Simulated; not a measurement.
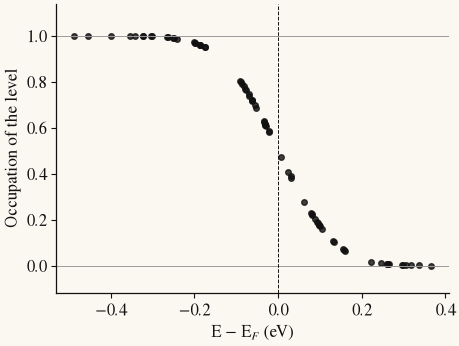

Occupations of the one-electron levels of the k mesh against their energy, from a run on Sr₃Cr₂O₈, space group R-3m (No. 166), 13 atoms in the cell, with the program.

Question: Name the smearing function and its width.

Answer: Gaussian smearing with a width of 0.15 eV. The occupations stay between 0 and 1 and die off fast, as an error function; the slope at the Fermi level is 1/(√π × width).

Timing: the run behind this (13 atoms in its input) took 4.3 min (wall time) on one thread of Arm Neoverse V1. The host was shared with other jobs. The program was a development build.
